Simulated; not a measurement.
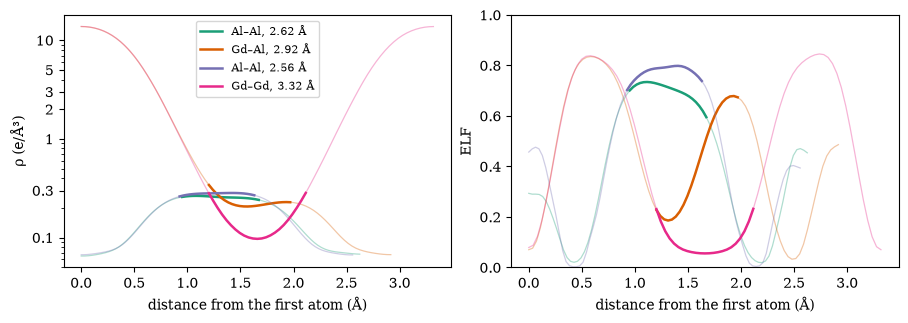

Figure. GdAl (amorphous cell). Valence pseudo-density and ELF along straight lines between neighbouring atoms. Thin, pale parts lie inside the atomic spheres.

Not relaxed (largest force 0.5 eV/Å); spin-polarised.

Computed with an electronic-structure code, DFT PBE, scalar-relativistic, plane waves, PAW.

In a PAW calculation such maps are meaningful between the atoms, not at the nuclei.

### Compare the contacts.

Al–Al (2.62 Å): ρ at the midpoint is about 0.26 e/Å³; the ELF peaks at about 0.75 between the atoms.
Gd–Al (2.92 Å): the density is about 0.21 e/Å³ at the midpoint; the ELF peaks at about 0.70 in the valence shell of Al, 1.0 Å from its nucleus, and drops to about 0.20 between the two atoms.
Al–Al (2.56 Å): the density is about 0.28 e/Å³ at the midpoint; the ELF peaks at about 0.80 between the atoms.
Gd–Gd (3.32 Å): the density is about 0.1 e/Å³ at the midpoint; the ELF is about 0.05 at the midpoint; no localised pair shows between them.

Time and hardware: the PBE single point behind this (18 atoms in its input) needed 55 s of wall time on 8 threads of Arm Neoverse V1, with a peak memory of 3.5 GiB. The host was shared, so the time is rough. The program was a development build.
